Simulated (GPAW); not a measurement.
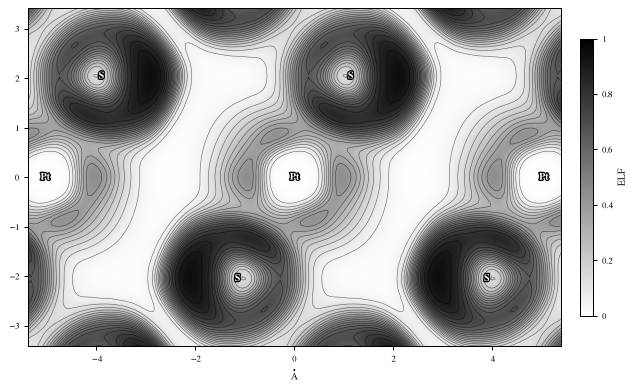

PtS2. ELF on the (110) plane of the conventional cell.

Space group P-3m1; not relaxed (largest force 1.3 eV/Å); computed pressure about 12 GPa in this cell.

Theory: Kohn-Sham DFT of a periodic cell, PBE, GPAW PAW data sets (gpaw-data 1.2.1) in GPAW 26.7.0.

Core electrons are frozen (PAW), and the valence fields are smoothed inside the atomic spheres.

> Describe what can be read from this map.

The plane passes through Pt and S nuclei.
Pt–S (2.34 Å): the ELF peaks at about 0.85 in the valence shell of S, 0.8 Å from its nucleus, and is about 0.50 at the midpoint.

> Does the calculation make it a metal, or give it a gap?

It is gapped, with a Kohn–Sham gap of 0.99 eV on the k-point mesh (the band edges may lie off the mesh, which would make the gap smaller).

Timing: the PBE single point behind this (3 atoms in its input) took 53 s of wall time on one thread of Arm Neoverse V1. The host was shared with other jobs, which can slow a run.
